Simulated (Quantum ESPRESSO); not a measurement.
# Band structure of CsH

CsH (space group Fm3̄m, No. 225), a = 6.376 Å. These bands were calculated in Quantum ESPRESSO with the PBEsol functional (a plane-wave cutoff of 871 eV). Dots are the computed points. Zero is the top of the valence band.

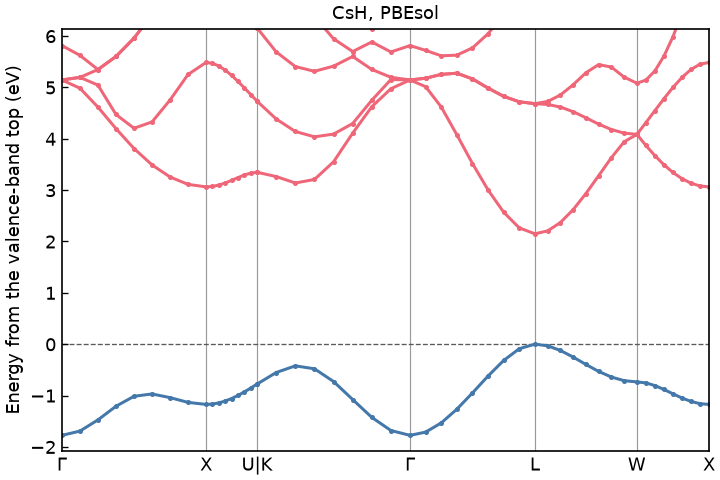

Both band edges lie at L on this path. The smallest gap on the path, 2.15 eV, is a vertical one to within 0.01 eV. The uppermost valence band stands alone and spans 1.8 eV. PBEsol as a rule gives too small a gap, so the measured one is probably larger. Spin–orbit coupling isn't included.

```
point  highest filled (eV)  lowest empty (eV)  difference (eV)
    Γ                −1.78               5.14             6.92
    X                −1.17               3.06             4.24
    U                −0.78               3.35             4.12
    K                −0.78               3.35             4.12
    L                 0.00               2.15             2.15
    W                −0.74               4.08             4.82
```

Measured cost of this study's runs, whether or not they are used above (Quantum ESPRESSO's pw.x, PBEsol, CsH, 2 atoms, cutoff 64 Ry), all on 4 MPI ranks of Arm Neoverse V2, shared host:

| run | k-mesh | wall time |
| --- | --- | --- |
| SCF | 6×6×6 | 3.5 s |
| bands at fixed density | – | 5.3 s |

Each time is that of one step. Some steps read the files of earlier runs, which need not all be listed here.

[This study's Quantum ESPRESSO runs used version 7.5.]
